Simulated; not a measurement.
# C₂H₅NSi: a spread of methods, bases and states

Aim: run C₂H₅NSi under a spread of inputs, and see what each costs and gives.

Program: an electronic-structure code, Gaussian basis. Level of theory: the settings change from run to run. These are calculated values, not measurements.

**1. The geometry**

An earlier PBE0-D4/def2-TZVP relaxation fixed the geometry.

SMILES `NC#C[SiH3]`, 9 atoms, charge 0, spin multiplicity 1.

Atoms are counted from 1 here; the program's logs count them from 0.

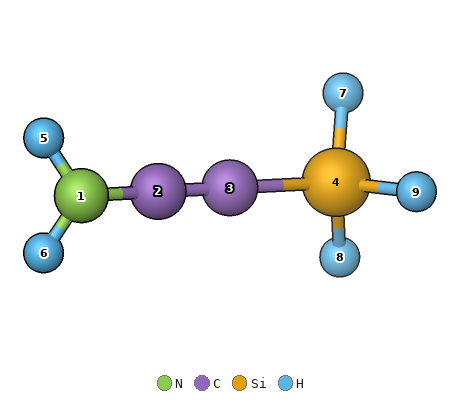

The structure; nitrogen green, carbon purple, silicon amber, hydrogen blue; atoms are numbered from 1 in the order of the file.

As a file:

```xyz
9
C2H5NSi
N     0.04660    2.30029   -0.79311
C     0.02374    1.03947   -0.35647
C    -0.01790   -0.08951    0.08430
Si   -0.07589   -1.77146    0.73703
H     0.95736    2.72190   -0.89054
H    -0.58075    2.52122   -1.55096
H     1.30411   -2.31132    0.85006
H    -0.85938   -2.64111   -0.17879
H    -0.70929   -1.81567    2.08128
```

**2. RPA/pcseg-2**

File in.yaml:

```yaml
crystal:
  periodic: [false, false, false]
  atoms:
    - {symbol: N, position_ang: [0.046603, 2.300287, -0.793109]}
    - {symbol: C, position_ang: [0.023744, 1.039465, -0.356470]}
    - {symbol: C, position_ang: [-0.017904, -0.089515, 0.084301]}
    - {symbol: Si, position_ang: [-0.075892, -1.771459, 0.737025]}
    - {symbol: H, position_ang: [0.957363, 2.721901, -0.890540]}
    - {symbol: H, position_ang: [-0.580754, 2.521217, -1.550956]}
    - {symbol: H, position_ang: [1.304106, -2.311318, 0.850058]}
    - {symbol: H, position_ang: [-0.859378, -2.641109, -0.178789]}
    - {symbol: H, position_ang: [-0.709286, -1.815668, 2.081280]}
basis:
  gaussian: {orbitals: pcseg-2}
hamiltonian: {xc: {name: HF}}
correlation: {method: rpa}
```

Launch:

```bash
$ dft run in.yaml --threads 2 --pin off --events-out ev --progress --plain --max-ram 4352MiB
```

Output:

```text
Functional definition: HF
  name "HF"
  cite "Fock, Z. Phys. 61, 126 (1930) doi:10.1007/BF01340294"
  parent pbe
  exchange = exact_x
  correlation = 0
1146 factors; integrals over basis functions are off by at most 9.9e-4 eV
mean field evaluation 1: about -11480.4748 eV, gradient 3.3e1 eV
mean field evaluation 2: about -11480.7198 eV, gradient 3.3e1 eV
mean field evaluation 4: about -11483.8385 eV, gradient 3.5e0 eV
mean field evaluation 8: about -11483.8901 eV, gradient 3.1e-1 eV
mean field -11483.89122327 eV, -422.0252183942 hartree, gradient 1.9e-6 eV, S^2 0.000000; 0 other end points of the search recorded, 0 dependent functions left out
8 core orbitals not correlated: weight in the atoms' cores, before any rotation towards them, 1.000 or more for the frozen orbitals, at most 0.000 for the correlated occupied ones
reference -11483.89122327 eV, -422.0252183942 hartree; 11, 11 occupied and 175, 175 virtual orbitals, 1146 factors
Total energy: -11504.36546236 eV, -422.7776328027 hartree
```

Run time: 3.1 s. Hardware: 2 threads of Arm Neoverse V1, shared host.

**3. wB97X/cc-pVTZ**

in.yaml, as its differences from that of step 2:

```diff
@@ -13,4 +13,3 @@
 basis:
-  gaussian: {orbitals: pcseg-2}
-hamiltonian: {xc: {name: HF}}
-correlation: {method: rpa}
+  gaussian: {orbitals: cc-pVTZ}
+hamiltonian: {xc: {name: wB97X}}
```

The command is unchanged.

Output (excerpt; [...] marks lines left out):

```text
Functional definition: wB97X
  name "wB97X"
  cite "Chai & Head-Gordon, J. Chem. Phys. 128, 084106 (2008) doi:10.1063/1.2834918"
  cite "Becke, J. Chem. Phys. 107, 8554 (1997) doi:10.1063/1.475007"
[...]
  # The coefficients of nought are those of the uniform gas.
[...]
      + exact_x_lr(omega)
[...]
      + integral(e_c_pw_opposite_spin*poly(b97_u_opposite, 1, cos1, cos2, cos3, cos4))
1087 factors; their error is unknown
262 factors; integrals over basis functions are off by at most 1.1e-5 eV
[...]
mean field -11521.63251383 eV, -423.4121852402 hartree, gradient 2.9e-5 eV, S^2 0.000000; 0 other end points of the search recorded, 0 dependent functions left out
reference -11521.63247936 eV, -423.4121839736 hartree; 19, 19 occupied and 175, 175 virtual orbitals, 1087 factors
Total energy: -11521.63247936 eV, -423.4121839736 hartree
```

Wall time 6.5 s (2 threads of Arm Neoverse V1, shared host).

**4. wB97/def2-mTZVP**

Options: charge -1, multiplicity 2, finite nuclei.

in.yaml, as its differences from that of step 3:

```diff
@@ -13,3 +13,5 @@
 basis:
-  gaussian: {orbitals: cc-pVTZ}
-hamiltonian: {xc: {name: wB97X}}
+  gaussian: {orbitals: def2-mTZVP, nuclear_model: gaussian}
+total_charge: -1
+magnetization: {spin_polarized: true, initial_magnetization: 1}
+hamiltonian: {xc: {name: wB97}}
```

Same command.

Output (excerpt; [...] marks lines left out):

```text
Functional definition: wB97
  name "wB97"
  cite "Chai & Head-Gordon, J. Chem. Phys. 128, 084106 (2008) doi:10.1063/1.2834918"
  cite "Becke, J. Chem. Phys. 107, 8554 (1997) doi:10.1063/1.475007"
[...]
  # The coefficients of nought are those of the uniform gas.
[...]
      + integral(e_c_pw_opposite_spin*poly(b97_u_opposite, 1, cos1, cos2, cos3, cos4))
940 factors; their error is unknown
325 factors; integrals over basis functions are off by at most 1.5e-5 eV
[...]
mean field -11518.77343604 eV, -423.3071160694 hartree, gradient 3.2e-5 eV, S^2 0.757707; 6 other end points of the search recorded, 0 dependent functions left out
reference -11518.77342857 eV, -423.3071157947 hartree; 20, 19 occupied and 74, 75 virtual orbitals, 940 factors
Total energy: -11518.77342857 eV, -423.3071157947 hartree
```

Run time: 18 s. Hardware: 2 threads of Arm Neoverse V1, shared host.

⟨S²⟩ 0.758.

**5. RPBE/pcseg-2**

Set apart from the defaults: a grid of angular degree 47, D4 dispersion.

in.yaml, as its differences from that of step 4:

```diff
@@ -13,5 +13,4 @@
 basis:
-  gaussian: {orbitals: def2-mTZVP, nuclear_model: gaussian}
-total_charge: -1
-magnetization: {spin_polarized: true, initial_magnetization: 1}
-hamiltonian: {xc: {name: wB97}}
+  gaussian: {orbitals: pcseg-2, final_grid: {core_spheres: 20, valence_spheres: 16, degree: 47}}
+hamiltonian: {xc: {name: RPBE}, dispersion: d4}
+output: {forces: true}
```

Same command.

Output (excerpt; [...] marks lines left out):

```text
Functional definition: RPBE
  name "RPBE"
  cite "Hammer, Hansen & Nørskov, Phys. Rev. B 59, 7413 (1999) doi:10.1103/PhysRevB.59.7413"
  cite "Perdew, Burke & Ernzerhof, Phys. Rev. Lett. 77, 3865 (1996) doi:10.1103/PhysRevLett.77.3865"
[...]
990 factors; their error is unknown
[...]
mean field -11522.61910481 eV, -423.4484417900 hartree, gradient 4.2e-5 eV, S^2 0.000000; 0 other end points of the search recorded, 0 dependent functions left out
[...]
reference -11522.61915902 eV, -423.4484437821 hartree; 19, 19 occupied and 175, 175 virtual orbitals, 990 factors
Total energy: -11523.17873124 eV, -423.4690076820 hartree
Atom 0 at     0.046603     2.300287    -0.793109 Å, force    -0.102786     0.331961     0.139282 eV/Å
Atom 1 at     0.023744     1.039465    -0.356470 Å, force     0.044821     0.639345    -0.300027 eV/Å
Atom 2 at    -0.017904    -0.089515     0.084301 Å, force    -0.042577    -1.072989     0.428067 eV/Å
Atom 3 at    -0.075892    -1.771459     0.737025 Å, force    -0.004882     0.031059    -0.001183 eV/Å
Atom 4 at     0.957363     2.721901    -0.890540 Å, force     0.315213     0.185129    -0.065191 eV/Å
Atom 5 at    -0.580754     2.521217    -1.550956 Å, force    -0.203363     0.117093    -0.287927 eV/Å
Atom 6 at     1.304106    -2.311318     0.850058 Å, force     0.168879    -0.081222     0.019813 eV/Å
Atom 7 at    -0.859378    -2.641109    -0.178789 Å, force    -0.096889    -0.122143    -0.106159 eV/Å
Atom 8 at    -0.709286    -1.815668     2.081280 Å, force    -0.078416    -0.028233     0.173326 eV/Å
Dipole moment:     0.096273     0.489977    -0.372949 e Å
```

It took 4.1 s on 2 threads of Arm Neoverse V1, shared host.

Largest force 1.156 eV/Å, dipole 2.99 D.

**6. revPBE0/def2-SVPD**

in.yaml, as its differences from that of step 5:

```diff
@@ -13,4 +13,4 @@
 basis:
-  gaussian: {orbitals: pcseg-2, final_grid: {core_spheres: 20, valence_spheres: 16, degree: 47}}
-hamiltonian: {xc: {name: RPBE}, dispersion: d4}
+  gaussian: {orbitals: def2-SVPD}
+hamiltonian: {xc: {name: revPBE0}}
 output: {forces: true}
```

The command is unchanged.

Output (excerpt; [...] marks lines left out):

```text
Functional definition: revPBE0
  name "revPBE0"
  cite "Zhang & Yang, Phys. Rev. Lett. 80, 890 (1998) doi:10.1103/PhysRevLett.80.890"
  cite "Adamo & Barone, J. Chem. Phys. 110, 6158 (1999) doi:10.1063/1.478522"
  cite "Perdew, Burke & Ernzerhof, Phys. Rev. Lett. 77, 3865 (1996) doi:10.1103/PhysRevLett.77.3865"
[...]
1078 factors; their error is unknown
[...]
mean field -11513.22991485 eV, -423.1033954230 hartree, gradient 3.0e-5 eV, S^2 0.000000; 0 other end points of the search recorded, 0 dependent functions left out
[...]
reference -11513.22995766 eV, -423.1033969966 hartree; 19, 19 occupied and 105, 105 virtual orbitals, 1078 factors
Total energy: -11513.22995766 eV, -423.1033969966 hartree
Atom 0 at     0.046603     2.300287    -0.793109 Å, force    -0.012576     0.142102    -0.012819 eV/Å
Atom 1 at     0.023744     1.039465    -0.356470 Å, force     0.012423     0.797874    -0.272327 eV/Å
Atom 2 at    -0.017904    -0.089515     0.084301 Å, force    -0.025964    -0.772504     0.294884 eV/Å
Atom 3 at    -0.075892    -1.771459     0.737025 Å, force    -0.008164    -0.225268     0.087434 eV/Å
Atom 4 at     0.957363     2.721901    -0.890540 Å, force     0.152469     0.133853    -0.024087 eV/Å
Atom 5 at    -0.580754     2.521217    -1.550956 Å, force    -0.113531     0.098726    -0.138531 eV/Å
Atom 6 at     1.304106    -2.311318     0.850058 Å, force     0.140524    -0.065749     0.014124 eV/Å
Atom 7 at    -0.859378    -2.641109    -0.178789 Å, force    -0.079234    -0.098932    -0.090467 eV/Å
Atom 8 at    -0.709286    -1.815668     2.081280 Å, force    -0.065946    -0.010103     0.141788 eV/Å
Dipole moment:     0.094445     0.463374    -0.360963 e Å
```

Wall time 2.4 s (2 threads of Arm Neoverse V1, shared host).

Largest force 0.843 eV/Å, dipole 2.86 D.

**7. BHLYP/6-31G**

Set apart from the defaults: charge +1, multiplicity 2, restricted open-shell orbitals, a grid of angular degree 23, a point charge of -1.00 e beside it, D3(BJ) dispersion, high accuracy.

in.yaml, as its differences from that of step 6:

```diff
@@ -13,4 +13,7 @@
 basis:
-  gaussian: {orbitals: def2-SVPD}
-hamiltonian: {xc: {name: revPBE0}}
+  gaussian: {orbitals: 6-31G, final_grid: {core_spheres: 8, valence_spheres: 7, degree: 23}, point_charges: [{charge: -1.00, position_ang: [4.473, 0.251, 0.555]}]}
+total_charge: 1
+magnetization: {spin_polarized: false, initial_magnetization: 1}
+hamiltonian: {xc: {name: BHLYP}, dispersion: d3bj}
+accuracy: high
 output: {forces: true}
```

The command is unchanged.

Output (excerpt; [...] marks lines left out):

```text
Functional definition: BHLYP
  name "BHLYP"
  cite "Becke, J. Chem. Phys. 98, 1372 (1993) doi:10.1063/1.464304"
  cite "Becke, Phys. Rev. A 38, 3098 (1988) doi:10.1103/PhysRevA.38.3098"
  cite "Lee, Yang & Parr, Phys. Rev. B 37, 785 (1988) doi:10.1103/PhysRevB.37.785"
[...]
1249 factors; integrals over basis functions are off by at most 3.6e-9 eV
[...]
mean field -11510.43386284 eV, -423.0006424070 hartree, gradient 7.9e-8 eV, S^2 0.750000; 4 other end points of the search recorded, 0 dependent functions left out
[...]
reference -11510.43388407 eV, -423.0006431872 hartree; 19, 18 occupied and 31, 32 virtual orbitals, 1249 factors
Total energy: -11510.65430528 eV, -423.0087435172 hartree
Atom 0 at     0.046603     2.300287    -0.793109 Å, force     0.668803    -3.411720    -0.658658 eV/Å
Atom 1 at     0.023744     1.039465    -0.356470 Å, force     0.005313     5.129433    -1.389160 eV/Å
Atom 2 at    -0.017904    -0.089515     0.084301 Å, force    -0.195802    -1.172558     0.611647 eV/Å
Atom 3 at    -0.075892    -1.771459     0.737025 Å, force     0.588405    -2.538757     0.797035 eV/Å
Atom 4 at     0.957363     2.721901    -0.890540 Å, force     0.240787     0.498338     0.685761 eV/Å
Atom 5 at    -0.580754     2.521217    -1.550956 Å, force    -0.467714     0.423045     0.339708 eV/Å
Atom 6 at     1.304106    -2.311318     0.850058 Å, force    -0.040663     0.284912    -0.084648 eV/Å
Atom 7 at    -0.859378    -2.641109    -0.178789 Å, force    -0.133599     0.300467    -0.135262 eV/Å
Atom 8 at    -0.709286    -1.815668     2.081280 Å, force    -0.121573     0.419207    -0.047209 eV/Å
Dipole moment:     0.289110     0.937353    -0.551094 e Å
```

Wall time 2.6 s (2 threads of Arm Neoverse V1, shared host).

Largest force 5.314 eV/Å.

**8. revPBE/6-31G**

This run has atoms shaken by 0.08 Å, D4 dispersion.

File in.yaml:

```yaml
crystal:
  periodic: [false, false, false]
  atoms:
    - {symbol: N, position_ang: [-0.119675, 2.435882, -0.799063]}
    - {symbol: C, position_ang: [-0.115886, 0.951508, -0.443600]}
    - {symbol: C, position_ang: [-0.069818, -0.053993, 0.247975]}
    - {symbol: Si, position_ang: [-0.086106, -1.699051, 0.813441]}
    - {symbol: H, position_ang: [0.921655, 2.607017, -0.862919]}
    - {symbol: H, position_ang: [-0.473015, 2.522016, -1.432878]}
    - {symbol: H, position_ang: [1.296720, -2.341757, 0.768371]}
    - {symbol: H, position_ang: [-0.948664, -2.636329, -0.105633]}
    - {symbol: H, position_ang: [-0.647110, -1.879081, 2.165704]}
basis:
  gaussian: {orbitals: 6-31G}
hamiltonian: {xc: {name: revPBE}, dispersion: d4}
output: {forces: true}
```

Launched as before.

Output (excerpt; [...] marks lines left out):

```text
Functional definition: revPBE
  name "revPBE"
  cite "Zhang & Yang, Phys. Rev. Lett. 80, 890 (1998) doi:10.1103/PhysRevLett.80.890"
  cite "Perdew, Burke & Ernzerhof, Phys. Rev. Lett. 77, 3865 (1996) doi:10.1103/PhysRevLett.77.3865"
[...]
686 factors; integrals over basis functions are off by at most 2.1e-4 eV
[...]
mean field -11511.56396729 eV, -423.0421729795 hartree, gradient 2.4e-5 eV, S^2 0.000000; 0 other end points of the search recorded, 0 dependent functions left out
[...]
reference -11511.56400959 eV, -423.0421745340 hartree; 19, 19 occupied and 31, 31 virtual orbitals, 686 factors
Total energy: -11512.03402799 eV, -423.0594473917 hartree
Atom 0 at    -0.119675     2.435882    -0.799063 Å, force    19.325030    -9.011970    30.971539 eV/Å
Atom 1 at    -0.115886     0.951508    -0.443600 Å, force    -0.546183     5.419059    -0.731744 eV/Å
Atom 2 at    -0.069818    -0.053993     0.247975 Å, force    -0.020854     0.724686    -0.405264 eV/Å
Atom 3 at    -0.086106    -1.699051     0.813441 Å, force    -0.018694    -3.364718    -0.158345 eV/Å
Atom 4 at     0.921655     2.607017    -0.862919 Å, force    -1.310884     0.641745     0.105405 eV/Å
Atom 5 at    -0.473015     2.522016    -1.432878 Å, force   -17.509633     4.843240   -30.916274 eV/Å
Atom 6 at     1.296720    -2.341757     0.768371 Å, force    -0.052430     0.152606     0.108700 eV/Å
Atom 7 at    -0.948664    -2.636329    -0.105633 Å, force     0.323432     0.552063     0.342780 eV/Å
Atom 8 at    -0.647110    -1.879081     2.165704 Å, force    -0.189783     0.043289     0.683203 eV/Å
Dipole moment:     0.214555     0.276814    -0.389059 e Å
```

It took 0.95 s on 2 threads of Arm Neoverse V1, shared host.

Largest force 37.602 eV/Å, dipole 2.51 D.

**9. revPBE0/cc-pVTZ**

Set apart from the defaults: charge +1, multiplicity 2, D4 dispersion, relativity set to none, high accuracy.

File in.yaml:

```yaml
crystal:
  periodic: [false, false, false]
  atoms:
    - {symbol: N, position_ang: [0.046603, 2.300287, -0.793109]}
    - {symbol: C, position_ang: [0.023744, 1.039465, -0.356470]}
    - {symbol: C, position_ang: [-0.017904, -0.089515, 0.084301]}
    - {symbol: Si, position_ang: [-0.075892, -1.771459, 0.737025]}
    - {symbol: H, position_ang: [0.957363, 2.721901, -0.890540]}
    - {symbol: H, position_ang: [-0.580754, 2.521217, -1.550956]}
    - {symbol: H, position_ang: [1.304106, -2.311318, 0.850058]}
    - {symbol: H, position_ang: [-0.859378, -2.641109, -0.178789]}
    - {symbol: H, position_ang: [-0.709286, -1.815668, 2.081280]}
basis:
  gaussian: {orbitals: cc-pVTZ}
total_charge: 1
magnetization: {spin_polarized: true, initial_magnetization: 1}
hamiltonian: {xc: {name: revPBE0}, dispersion: d4, pseudopotentials: {relativity: none}}
accuracy: high
output: {forces: true}
```

Same command.

Output (excerpt; [...] marks lines left out):

```text
Functional definition: revPBE0
  name "revPBE0"
  cite "Zhang & Yang, Phys. Rev. Lett. 80, 890 (1998) doi:10.1103/PhysRevLett.80.890"
  cite "Adamo & Barone, J. Chem. Phys. 110, 6158 (1999) doi:10.1063/1.478522"
  cite "Perdew, Burke & Ernzerhof, Phys. Rev. Lett. 77, 3865 (1996) doi:10.1103/PhysRevLett.77.3865"
[...]
3350 factors; integrals over basis functions are off by at most 1.3e-8 eV
[...]
mean field -11511.04671741 eV, -423.0231643971 hartree, gradient 2.7e-8 eV, S^2 0.761553; 2 other end points of the search recorded, 0 dependent functions left out
[...]
reference -11511.04672130 eV, -423.0231645401 hartree; 19, 18 occupied and 175, 176 virtual orbitals, 3350 factors
Total energy: -11511.34136112 eV, -423.0339923539 hartree
Atom 0 at     0.046603     2.300287    -0.793109 Å, force     0.345017    -3.051690     0.126776 eV/Å
Atom 1 at     0.023744     1.039465    -0.356470 Å, force     0.024366     4.835963    -1.532673 eV/Å
Atom 2 at    -0.017904    -0.089515     0.084301 Å, force    -0.147935    -1.406822     0.729590 eV/Å
Atom 3 at    -0.075892    -1.771459     0.737025 Å, force     0.137132    -2.188687     0.482276 eV/Å
Atom 4 at     0.957363     2.721901    -0.890540 Å, force     0.350974     0.436159     0.387485 eV/Å
Atom 5 at    -0.580754     2.521217    -1.550956 Å, force    -0.605173     0.310823    -0.023200 eV/Å
Atom 6 at     1.304106    -2.311318     0.850058 Å, force     0.067596     0.318403    -0.065213 eV/Å
Atom 7 at    -0.859378    -2.641109    -0.178789 Å, force    -0.081028     0.302663    -0.141403 eV/Å
Atom 8 at    -0.709286    -1.815668     2.081280 Å, force    -0.090950     0.443188     0.036364 eV/Å
Dipole moment:     0.089446     0.947387    -0.506505 e Å
```

It took 27 s on 2 threads of Arm Neoverse V1, shared host; peak memory 1.1 GiB.

Largest force 5.073 eV/Å, ⟨S²⟩ 0.762.

**10. HF/pcseg-2**

Options: charge +1, multiplicity 2.

in.yaml, as its differences from that of step 9:

```diff
@@ -13,7 +13,6 @@
 basis:
-  gaussian: {orbitals: cc-pVTZ}
+  gaussian: {orbitals: pcseg-2}
 total_charge: 1
 magnetization: {spin_polarized: true, initial_magnetization: 1}
-hamiltonian: {xc: {name: revPBE0}, dispersion: d4, pseudopotentials: {relativity: none}}
-accuracy: high
+hamiltonian: {xc: {name: HF}}
 output: {forces: true}
```

Launched as before.

Output (excerpt; [...] marks lines left out):

```text
Functional definition: HF
  name "HF"
  cite "Fock, Z. Phys. 61, 126 (1930) doi:10.1007/BF01340294"
  parent pbe
[...]
1276 factors; their error is unknown
[...]
mean field -11476.02412807 eV, -421.7361079779 hartree, gradient 5.6e-5 eV, S^2 0.835028; 0 other end points of the search recorded, 0 dependent functions left out
[...]
reference -11476.02412807 eV, -421.7361079779 hartree; 19, 18 occupied and 175, 176 virtual orbitals, 1276 factors
Total energy: -11476.02412807 eV, -421.7361079779 hartree
Atom 0 at     0.046603     2.300287    -0.793109 Å, force     0.593294    -3.777819    -0.231255 eV/Å
Atom 1 at     0.023744     1.039465    -0.356470 Å, force    -0.000078     4.932918    -1.504871 eV/Å
Atom 2 at    -0.017904    -0.089515     0.084301 Å, force    -0.075798     0.291770     0.055668 eV/Å
Atom 3 at    -0.075892    -1.771459     0.737025 Å, force    -0.027723    -3.494226     1.194020 eV/Å
Atom 4 at     0.957363     2.721901    -0.890540 Å, force    -0.225812     0.196435     0.543466 eV/Å
Atom 5 at    -0.580754     2.521217    -1.550956 Å, force    -0.281318     0.188718     0.519562 eV/Å
Atom 6 at     1.304106    -2.311318     0.850058 Å, force    -0.246323     0.518932    -0.181782 eV/Å
Atom 7 at    -0.859378    -2.641109    -0.178789 Å, force     0.157855     0.589865     0.003580 eV/Å
Atom 8 at    -0.709286    -1.815668     2.081280 Å, force     0.105903     0.553407    -0.398389 eV/Å
Dipole moment:     0.107122     1.103818    -0.590967 e Å
```

It took 14 s on 2 threads of Arm Neoverse V1, shared host; peak memory 0.59 GiB.

Largest force 5.157 eV/Å, ⟨S²⟩ 0.835.

**11. All runs side by side**

```
            level  charge  multiplicity               geometry  functions  energy (eV)    time
      RPA/pcseg-2       0             1                relaxed        194   -11504.365   3.1 s
    wB97X/cc-pVTZ       0             1                relaxed        194   -11521.632   6.5 s
  wB97/def2-mTZVP      -1             2                relaxed         94   -11518.773    18 s
     RPBE/pcseg-2       0             1                relaxed        194   -11523.179   4.1 s
revPBE0/def2-SVPD       0             1                relaxed        124   -11513.230   2.4 s
      BHLYP/6-31G       1             2  relaxed, point charge         50   -11510.654   2.6 s
     revPBE/6-31G       0             1                 shaken         50   -11512.034  0.95 s
  revPBE0/cc-pVTZ       1             2                relaxed        194   -11511.341    27 s
       HF/pcseg-2       1             2                relaxed        194   -11476.024    14 s
```

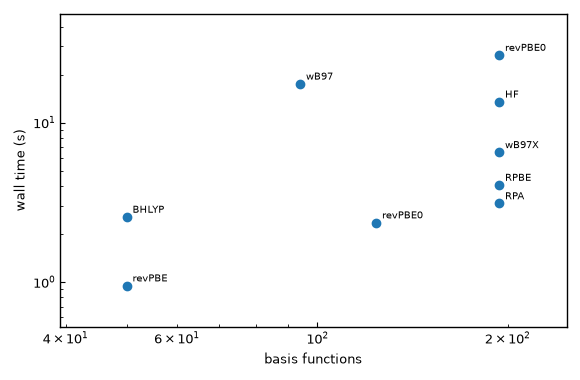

Wall time against the number of basis functions (shared host).

**12. Outcome**

```
                                         quantity                  value
                                             runs                      9
                                         quickest   revPBE/6-31G, 0.95 s
                                          slowest  revPBE0/cc-pVTZ, 27 s
spread of total energies, same state and geometry                18.8 eV
                  dipole, same state and geometry         2.86 to 2.99 D
```

Run time spans a factor of 28, from revPBE/6-31G to revPBE0/cc-pVTZ. The totals spread over 19 eV; they can't be compared across methods or bases. At the PBE0-D4/def2-TZVP geometry and in the same state, other levels leave forces up to 1.16 eV/Å (RPBE/pcseg-2), against 37.6 eV/Å where the atoms were moved. The dipole changes by 5 % between the lowest and highest value.
